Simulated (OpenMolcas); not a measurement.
## Pr³⁺: multiconfigurational calculation

Pr³⁺, among 6 point charges of −1 e at 2.57 Å, tetragonal octahedron (D4h), axial distortion 1.03, whose field is part of the energies. Computed at this level: state-averaged CASSCF, active space 2 electrons in the shell 4f, basis ANO-RCC-VTZP, DKH2 scalar Hamiltonian, spin-orbit coupling by RASSI with atomic mean-field integrals (OpenMolcas).

**Input file**
```
&GATEWAY
Coord
1

Pr 0.0 0.0 0.0
Basis=ANO-RCC-VTZP
Group=XYZ
NoMove
AngMom=0.0 0.0 0.0
AMFI
XField
3 Angstrom 0
2.570000 0.000000 0.000000 -1.000000
0.000000 2.570000 0.000000 -1.000000
0.000000 0.000000 2.647100 -1.000000
&SEWARD
&RASSCF
FileOrb=start.orb
Symmetry=1
Spin=3
nActEl=2 0 0
Inactive=15 12
Ras2=0 7
CIRoot=21 21 1
SDav=21
CIMx=300
Iter=120 100
PrWF=0.3
OrbListing=Nothing
MaxOrb=0
>>> COPY $Project.JobIph JOB001
&RASSCF
FileOrb=start.orb
Symmetry=1
Spin=1
nActEl=2 0 0
Inactive=15 12
Ras2=0 7
CIRoot=28 28 1
SDav=28
CIMx=300
Iter=120 100
PrWF=0.3
OrbListing=Nothing
MaxOrb=0
CIOnly
>>> COPY $Project.JobIph JOB002
&RASSI
NrOfJobIphs=2 21 27
1 2 3 4 5 6 7 8 9 10 11 12 13 14 15 16 17 18 19 20 21
1 2 3 4 5 6 7 8 9 10 11 12 13 14 15 16 17 18 19 20 21 22 23 24 25 26 27
IphNames
JOB001
JOB002
EJob
SpinOrbit
DIPRint=1.0
SOCoupling=1000.0
Subsets=2
Property=9
'ANGMOM' 1 'ANGMOM' 2 'ANGMOM' 3 'MLTPL  1' 1 'MLTPL  1' 2 'MLTPL  1' 3
'AMFI' 1 'AMFI' 2 'AMFI' 3
SOProperty=3
'ANGMOM' 1 'ANGMOM' 2 'ANGMOM' 3
```

The file start.orb holds starting orbitals from an earlier step. A driver script formed the levels outside the program, from RASSI's spin-orbit matrix and the active-space energies, averaged over the components of each term or state.

Hardware: 1 thread of Intel Xeon (Emerald Rapids), 192 GiB of memory available, shared host.

Launched with:
```bash
OMP_NUM_THREADS=1 MOLCAS_MEM=2252 MOLCAS_PROJECT=a pymolcas a.inp > a.log  # once for each step of the input, in one work folder
```

**Output (extracts)**
```
--- SEWARD ---
Basis set label: PR.ANO-RCC...8S7P5D3F2G1H.

      Electronic valence basis set:
      ------------------
      Associated Effective Charge  59.000000 au
      Associated Actual Charge     59.000000 au
      Nuclear Model: Point charge

      Shell  nPrim  nBasis  Cartesian Spherical Contaminant
         s      25       8        X
         p      22       7        X
         d      15       5                 X
         f      11       3                 X
         g       4       2                 X
         h       2       1                 X
                  Relativistic Douglas-Kroll-Hess integrals:
                    - DKH order of Hamiltonian: 2
                    - DKH order of Properties : 0
                  Atomic mean-field integrals
--- RASSCF ---
Wave function specifications:
      -----------------------------

      Number of closed shell electrons          54
      Number of electrons in active shells       2
      Max number of holes in RAS1 space          0
      Max nr of electrons in RAS3 space          0
      Number of inactive orbitals               27
      Number of active orbitals                  7
      Number of secondary orbitals              70
      Spin quantum number                      1.0
      State symmetry                             1
Orbital specifications:
      -----------------------

      Symmetry species                           1   2
                                                ag  au
      Frozen orbitals                            0   0
      Inactive orbitals                         15  12
      Active orbitals                            0   7
      RAS1 orbitals                              0   0
      RAS2 orbitals                              0   7
      RAS3 orbitals                              0   0
      Secondary orbitals                        36  34
      Deleted orbitals                           0   0
      Number of basis functions                 51  53
      Number of CSFs                            21
      Number of root(s) required                21
      Iter CI   SX   CI       RASSCF       Energy    max ROT     max BLB   max BLB  Level Ln srch  Step   QN
          iter iter root      energy       change     param      element    value   shift minimum  type update
 Nr of preliminary CI iterations:   1
      Total energies have been shifted. Add                -9000.00 au
        1   1   13    0  -232.07206794    0.00E+00  -7.93E-02   11  24 2 -1.77E-01*  0.28   0.00    SX    NO
        2   1   12    0  -232.12218609   -5.01E-02*  3.76E-02   10  24 1  6.25E-02*  0.50   0.00    SX    NO
        3   1   12    0  -232.12870333   -6.52E-03*  1.08E-02   12  26 1 -1.90E-02*  0.42   0.00    SX    NO
        4   1   11    0  -232.12948938   -7.86E-04*  5.18E-03   10  24 1  7.92E-03*  0.45   0.00    SX    NO
        5   1   10    0  -232.12960110   -1.12E-04*  1.11E-03   12  26 1 -2.85E-03*  0.44   0.76    QN   YES
        6   1    8    0  -232.12961844   -1.73E-05*  1.72E-04   11  21 2  5.63E-04*  0.45   1.07    QN   YES
        7   1    7    0  -232.12961897   -5.31E-07* -6.46E-05   11  21 2  1.30E-04*  0.45   1.31    QN   YES
        8   1    6    0  -232.12961903   -5.55E-08*  4.76E-05   12  16 2  3.25E-05   0.45   1.00    QN   YES
        9   1    6    0  -232.12961903   -4.01E-09   9.83E-06   10  20 2 -1.47E-05   0.45   1.00    QN   YES
      Convergence after  9 iterations
       10   1    6    0  -232.12961904   -9.73E-10   9.83E-06   12  16 2  4.19E-06   0.45   1.00    QN   YES
      Natural orbitals and occupation numbers for root  1
      sym 2:   0.037619   0.348247   0.614134   0.000000   0.614134   0.348247   0.037619
      Natural orbitals and occupation numbers for root  2
      sym 2:   0.395084   0.581855   0.023061   0.581855   0.395084   0.023061   0.000000
      Natural orbitals and occupation numbers for root  3
      sym 2:  -0.000000   0.395084   0.581855   0.023061   0.023061   0.581855   0.395084
::    RASSCF root number  1 Total energy:  -9232.15768973
::    RASSCF root number  2 Total energy:  -9232.15756323
::    RASSCF root number  3 Total energy:  -9232.15756323
::    RASSCF root number  4 Total energy:  -9232.15726304
::    RASSCF root number  5 Total energy:  -9232.15687752
::    RASSCF root number  6 Total energy:  -9232.15687752
::    RASSCF root number  7 Total energy:  -9232.15655946
::    RASSCF root number  8 Total energy:  -9232.15633024
::    RASSCF root number  9 Total energy:  -9232.15633024
::    RASSCF root number 10 Total energy:  -9232.15628582
::    RASSCF root number 11 Total energy:  -9232.15616205
::    RASSCF root number 12 Total energy:  -9232.12997675
::    RASSCF root number 13 Total energy:  -9232.12997675
::    RASSCF root number 14 Total energy:  -9232.12986327
::    RASSCF root number 15 Total energy:  -9232.12949414
::    RASSCF root number 16 Total energy:  -9232.12946676
::    RASSCF root number 17 Total energy:  -9232.12946676
::    RASSCF root number 18 Total energy:  -9232.12899085
::    RASSCF root number 19 Total energy:  -9232.02998247
::    RASSCF root number 20 Total energy:  -9232.02998247
::    RASSCF root number 21 Total energy:  -9232.02929743
--- RASSCF ---
Wave function specifications:
      -----------------------------

      Number of closed shell electrons          54
      Number of electrons in active shells       2
      Max number of holes in RAS1 space          0
      Max nr of electrons in RAS3 space          0
      Number of inactive orbitals               27
      Number of active orbitals                  7
      Number of secondary orbitals              70
      Spin quantum number                      0.0
      State symmetry                             1
Orbital specifications:
      -----------------------

      Symmetry species                           1   2
                                                ag  au
      Frozen orbitals                            0   0
      Inactive orbitals                         15  12
      Active orbitals                            0   7
      RAS1 orbitals                              0   0
      RAS2 orbitals                              0   7
      RAS3 orbitals                              0   0
      Secondary orbitals                        36  34
      Deleted orbitals                           0   0
      Number of basis functions                 51  53
      Number of CSFs                            28
      Number of root(s) required                28
      Iter CI   SX   CI       RASSCF       Energy    max ROT     max BLB   max BLB  Level Ln srch  Step   QN
          iter iter root      energy       change     param      element    value   shift minimum  type update
 Nr of preliminary CI iterations:   1
        1   1    0    0 -9232.06558781    0.00E+00   0.00E+00   13  29 2 -4.86E-03*  0.00   0.00    SX    NO
      Natural orbitals and occupation numbers for root  1
      sym 2:   0.003783   1.081302   0.209586   0.353141   0.209586   0.138820   0.003783
      Natural orbitals and occupation numbers for root  2
      sym 2:  -0.000000   0.501793   0.501793   0.232364   0.265843   0.265843   0.232364
      Natural orbitals and occupation numbers for root  3
      sym 2:   0.232364   0.501793   0.265843   0.232364   0.000000   0.265843   0.501793
::    RASSCF root number  1 Total energy:  -9232.12649006
::    RASSCF root number  2 Total energy:  -9232.12628945
::    RASSCF root number  3 Total energy:  -9232.12628945
::    RASSCF root number  4 Total energy:  -9232.12611545
::    RASSCF root number  5 Total energy:  -9232.12609074
::    RASSCF root number  6 Total energy:  -9232.12598315
::    RASSCF root number  7 Total energy:  -9232.12514838
::    RASSCF root number  8 Total energy:  -9232.12514260
::    RASSCF root number  9 Total energy:  -9232.12514260
::    RASSCF root number 10 Total energy:  -9232.06160965
::    RASSCF root number 11 Total energy:  -9232.06128136
::    RASSCF root number 12 Total energy:  -9232.06128136
::    RASSCF root number 13 Total energy:  -9232.06022273
::    RASSCF root number 14 Total energy:  -9232.05991049
::    RASSCF root number 15 Total energy:  -9232.04144040
::    RASSCF root number 16 Total energy:  -9232.04136796
::    RASSCF root number 17 Total energy:  -9232.04136796
::    RASSCF root number 18 Total energy:  -9232.04128855
::    RASSCF root number 19 Total energy:  -9232.04109589
::    RASSCF root number 20 Total energy:  -9232.04068989
::    RASSCF root number 21 Total energy:  -9232.04068989
::    RASSCF root number 22 Total energy:  -9232.04022006
::    RASSCF root number 23 Total energy:  -9232.03997541
::    RASSCF root number 24 Total energy:  -9232.03997541
::    RASSCF root number 25 Total energy:  -9232.03994844
::    RASSCF root number 26 Total energy:  -9232.03897094
::    RASSCF root number 27 Total energy:  -9232.03895078
::    RASSCF root number 28 Total energy:  -9231.87347960
--- RASSI ---
SPIN-FREE ENERGIES:
  (Shifted by EMIN (a.u.) =      -9232.1576897303)

 SF State       Relative EMIN(au)   Rel lowest level(eV)    D:o, cm**(-1)      L_eff

     1             0.0000000000        0.0000000000              0.0000         5.0
     2             0.0001264992        0.0034422188             27.7634         5.0
     3             0.0001264992        0.0034422188             27.7634         5.0
     4             0.0004266862        0.0116107237             93.6468         5.0
     5             0.0008122100        0.0221013605            178.2595         5.0
     6             0.0008122100        0.0221013605            178.2595         5.0
     7             0.0011302655        0.0307560909            248.0646         5.0
     8             0.0013594893        0.0369935889            298.3734         5.0
     9             0.0013594893        0.0369935889            298.3734         5.0
    10             0.0014039106        0.0382023524            308.1228         5.0
    11             0.0015276809        0.0415703137            335.2872         5.0
    12             0.0277129810        0.7541086306           6082.2963         3.0
    13             0.0277129810        0.7541086306           6082.2963         3.0
    14             0.0278264611        0.7571965801           6107.2023         3.0
    15             0.0281955902        0.7672410964           6188.2168         3.0
    16             0.0282229738        0.7679862398           6194.2268         3.0
    17             0.0282229738        0.7679862398           6194.2268         3.0
    18             0.0286988756        0.7809361888           6298.6751         3.0
    22             0.0311996693        0.8489862516           6847.5359         4.0
    23             0.0314002799        0.8544451452           6891.5649         4.0
    24             0.0314002799        0.8544451452           6891.5649         4.0
    25             0.0315742839        0.8591800355           6929.7543         4.0
    26             0.0315989868        0.8598522349           6935.1760         4.0
    27             0.0317065812        0.8627800265           6958.7902         4.0
    28             0.0325413456        0.8854951240           7141.9998         4.0
    29             0.0325471292        0.8856525032           7143.2692         4.0
    30             0.0325471292        0.8856525032           7143.2692         4.0
    31             0.0960800844        2.6144722883          21087.1411         2.0
    32             0.0964083745        2.6234055157          21159.1925         2.0
    33             0.0964083745        2.6234055157          21159.1925         2.0
    34             0.0974669995        2.6522121687          21391.5338         2.0
    35             0.0977792442        2.6607087815          21460.0636         2.0
    36             0.1162493333        3.1633055094          25513.7796         6.0
    37             0.1163217691        3.1652765869          25529.6774         6.0
    38             0.1163217691        3.1652765869          25529.6774         6.0
    39             0.1164011834        3.1674375600          25547.1068         6.0
    40             0.1165938363        3.1726799138          25589.3892         6.0
    41             0.1169998379        3.1837277801          25678.4963         6.0
    42             0.1169998379        3.1837277801          25678.4963         6.0
    43             0.1174696714        3.1965125999          25781.6128         6.0
Eigenvalues of complex Hamiltonian:
   -----------------------------------
  (Shifted by EMIN (a.u.) =      -9232.1576897303)

 SO State       Relative EMIN(au)   Rel lowest level(eV)    D:o, cm**(-1)     J-value

     1            -0.0121397241        0.0000000000              0.0000         3.7
     2            -0.0118824498        0.0070007914             56.4652         3.8
     3            -0.0118824498        0.0070007912             56.4652         3.8
     4            -0.0116089882        0.0144420610            116.4831         3.5
     5            -0.0114160082        0.0196933147            158.8373         1.6
     6            -0.0112891032        0.0231465740            186.6897         2.1
     7            -0.0109833849        0.0314655931            253.7871         3.5
     8            -0.0108474846        0.0351636286            283.6138         3.0
     9            -0.0108474846        0.0351636286            283.6138         3.0
    10            -0.0016093655        0.2865456549           2311.1466         4.9
    11            -0.0015239299        0.2888704781           2329.8975         4.7
    12            -0.0015239298        0.2888704785           2329.8975         4.7
    13            -0.0013772763        0.2928611245           2362.0843         4.6
    14            -0.0009954869        0.3032501446           2445.8774         2.0
    15            -0.0009954869        0.3032501445           2445.8774         2.0
    16            -0.0008464955        0.3073044057           2478.5772         4.6
    17            -0.0006754094        0.3119598969           2516.1263         4.2
    18            -0.0006754094        0.3119598970           2516.1263         4.2
    19            -0.0006229172        0.3133882810           2527.6469         3.3
    20            -0.0005384326        0.3156872254           2546.1892         3.4
    21             0.0092028461        0.5807609204           4684.1527         5.9
    22             0.0092845514        0.5829842361           4702.0850         5.8
    23             0.0092845514        0.5829842363           4702.0850         5.8
    24             0.0093728600        0.5853872357           4721.4665         5.4
    25             0.0097676717        0.5961306096           4808.1176         3.1
    26             0.0098933398        0.5995502119           4835.6986         2.6
    27             0.0101281874        0.6059407409           4887.2417         5.1
    28             0.0101946920        0.6077504231           4901.8377         5.2
    29             0.0101946920        0.6077504232           4901.8377         5.2
    30             0.0103830041        0.6128746565           4943.1675         4.6
    31             0.0104595750        0.6149582562           4959.9728         4.0
    32             0.0104595750        0.6149582562           4959.9728         4.0
    33             0.0104996106        0.6160476813           4968.7596         4.8
    34             0.0193543683        0.8569979121           6912.1543         1.0
    35             0.0194738401        0.8602489076           6938.3754         2.0
    36             0.0195891603        0.8633869296           6963.6852         1.0
    37             0.0196754968        0.8657362643           6982.6339         1.8
    38             0.0196754968        0.8657362642           6982.6339         1.8
    39             0.0258057906        1.0325500585           8328.0779         3.4
    40             0.0258654770        1.0341742068           8341.1775         3.2
    41             0.0258654770        1.0341742068           8341.1775         3.2
Weights of the five most important spin-orbit-free states for each spin-orbit state.

 SO State  Total energy (au)           Spin-free states, spin, and weights
 -------------------------------------------------------------------------------------------------------
    1        -0.012140       1 1.0  0.4036    2 1.0  0.2715    3 1.0  0.2715   22 0.0  0.0251    8 1.0  0.0077
    2        -0.011882       3 1.0  0.3706    4 1.0  0.2087    1 1.0  0.2024    7 1.0  0.1161    5 1.0  0.0294
    3        -0.011882       2 1.0  0.3706    4 1.0  0.2087    1 1.0  0.2024    7 1.0  0.1161    6 1.0  0.0294
    4        -0.011609       4 1.0  0.3876    9 1.0  0.1307    8 1.0  0.1307    3 1.0  0.1295    2 1.0  0.1295
    5        -0.011416       5 1.0  0.3689    6 1.0  0.3689   10 1.0  0.1450    3 1.0  0.0454    2 1.0  0.0454
    6        -0.011289       5 1.0  0.3450    6 1.0  0.3450   11 1.0  0.1675    8 1.0  0.0449    9 1.0  0.0449
    7        -0.010983       7 1.0  0.3797    8 1.0  0.2897    9 1.0  0.2897   28 0.0  0.0248    2 1.0  0.0056
    8        -0.010847      11 1.0  0.2970    8 1.0  0.2920   10 1.0  0.2905    7 1.0  0.0846   29 0.0  0.0240
    9        -0.010847      11 1.0  0.2970    9 1.0  0.2920   10 1.0  0.2905    7 1.0  0.0846   30 0.0  0.0240
   10        -0.001609       2 1.0  0.4389    3 1.0  0.4389   10 1.0  0.0382    6 1.0  0.0296    5 1.0  0.0296
   11        -0.001524       1 1.0  0.4628    4 1.0  0.3593    7 1.0  0.0909    8 1.0  0.0291    3 1.0  0.0231
   12        -0.001524       1 1.0  0.4628    4 1.0  0.3593    7 1.0  0.0909    9 1.0  0.0291    2 1.0  0.0231
```

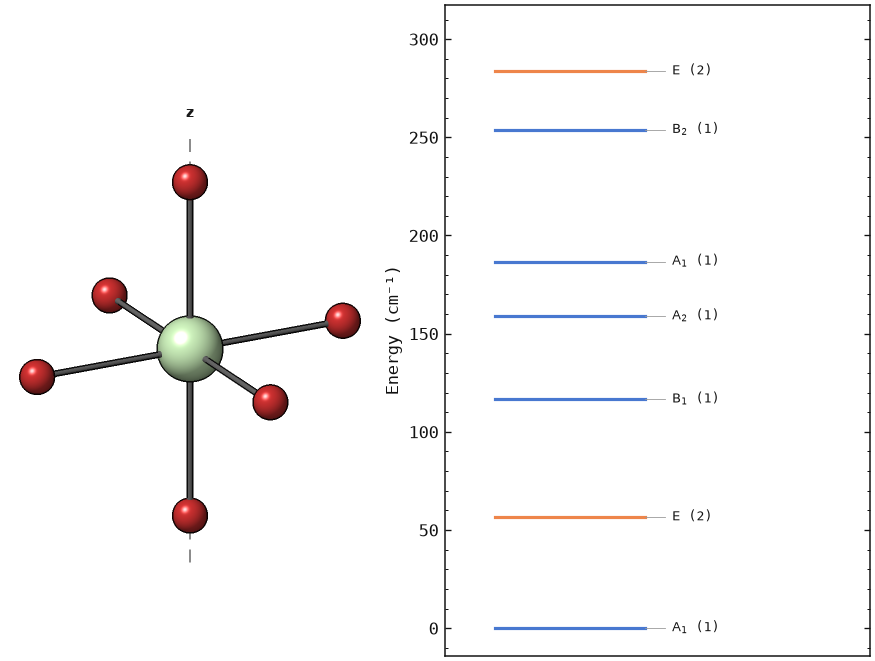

Fig. 1: Pr³⁺ (4f²) among 6 point charges of −1 e at 2.57 Å, arranged as: tetragonal octahedron (D4h), axial distortion 1.03, with its levels. Labels give the representation in O, Td, D4 or D3 as the site allows (double group for half-integer spin) where it could be assigned and, in brackets, the degeneracy; spin-free states, where drawn, share the zero of the spin-orbit levels. The ground level is A₁, non-degenerate, 97 % from states of spin multiplicity 3 (of the 28 states of multiplicity 1, 27 enter the spin-orbit step), effective J = 4.00, with |mJ| = 0 the largest share (85 %). The next level lies at 56 cm⁻¹ (E). The lowest J multiplet spreads over 284 cm⁻¹.

**Results in brief**

| quantity | value |
| --- | --- |
| outcome | converged |
| energy of the lowest spin-free term | −9232.15769 hartree |
| energy of the lowest spin-orbit level | −9232.16983 hartree |
| largest spread among components of a term | 0.0 cm⁻¹ |
| wall time | 10 s |

**Remarks**

Without dynamic correlation the splittings between terms come out too large, often by 20 to 50 %. Caveats: point charges have no covalency.
